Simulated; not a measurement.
# Band structure of WS₂, by element

A single layer of WS₂ with a hexagonal cell, 3.2 Å from its lowest to its highest nuclei, a = 3.153 Å in the plane. A PBE calculation with spin–orbit coupling by the program (a plane-wave cutoff of 420 eV and 12 × 12 × 1 k-points). The size of the dots shows how much of each state lies on each element, as shares of the weight projected on atoms.

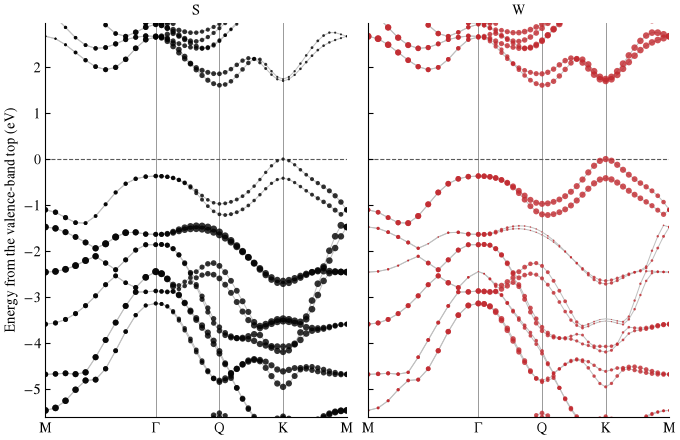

At the valence-band top, at K, 78 % of the weight lies on W and 22 % on S. At the conduction-band bottom, at Q, 54 % of the weight lies on W and 46 % on S. On the lines shown, the highest filled state is at K, the lowest empty one at Q. That makes an indirect gap of 1.61 eV. Vertical transitions start at 1.70 eV, at K. PBE as a rule gives too small a gap, so the measured one is probably larger.

Cost of the run (SCF and bands, PBE, spin-orbit, WS2, 3 atoms, k-mesh 12×12×1, cutoff 420 eV): 28 s of wall time on 4 threads of Intel Xeon at 2.50GHz (Skylake/Cascade Lake), shared host.
